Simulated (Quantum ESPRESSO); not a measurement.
# Density of states of RbBr by PBE, PBE with spin–orbit coupling and PBEsol

RbBr, cubic, space group Fm3̄m (No. 225), with a = 6.854 Å. The same cell was run in Quantum ESPRESSO with PBE, PBE with spin–orbit coupling and PBEsol. Each set counts from its own valence-band top. Curves are smoothed (Gaussian, σ = 0.1 eV).

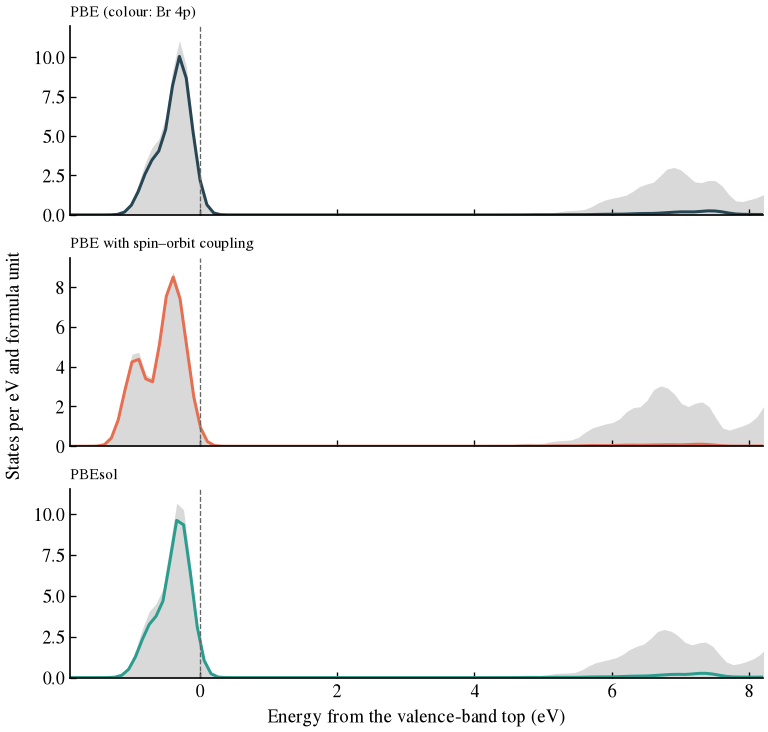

Means are taken over the group of filled bands that holds most of a shell.

| level | gap (eV) | mean energy of filled Br 4p (eV) | mean energy of filled Br 4s (eV) |
| --- | --- | --- | --- |
| PBE | 4.37 | −0.38 | −12.18 |
| PBE with spin–orbit coupling | 4.20 | −0.55 | −12.34 |
| PBEsol | 4.21 | −0.39 | −12.20 |

PBE gives the widest gap, 4.37 eV, and PBE with spin–orbit coupling the narrowest, 4.20 eV. Counted from the valence-band top, the filled Br 4p states lie at −0.38 eV on average with PBE and at −0.55 eV with PBE with spin–orbit coupling. A mean energy doesn't show how spin–orbit coupling splits a shell; the curves do.

Values given without a source come from calculations.

Measured cost of this study's runs, whether or not they are used above (RbBr, 2 atoms, k-mesh 8×8×8), all on 4 MPI ranks of AMD EPYC 9B45 (Zen 5), shared host:

| program | run | level | cutoff | wall time |
| --- | --- | --- | --- | --- |
| Quantum ESPRESSO's pw.x | SCF | PBE | 544.2 eV | 3.6 s |
| Quantum ESPRESSO's projwfc.x | projections | PBE | 544.2 eV | 1.1 s |
| Quantum ESPRESSO's pw.x | SCF | PBE, spin-orbit | 625.9 eV | 9.7 s |
| Quantum ESPRESSO's projwfc.x | projections | PBE, spin-orbit | 625.9 eV | 1.3 s |
| Quantum ESPRESSO's pw.x | SCF | PBEsol | 544.2 eV | 4.3 s |
| Quantum ESPRESSO's projwfc.x | projections | PBEsol | 544.2 eV | 1.1 s |

Each time is that of one step. Some steps read the files of earlier runs, which need not all be listed here.

[This study's Quantum ESPRESSO runs used version 7.5.]
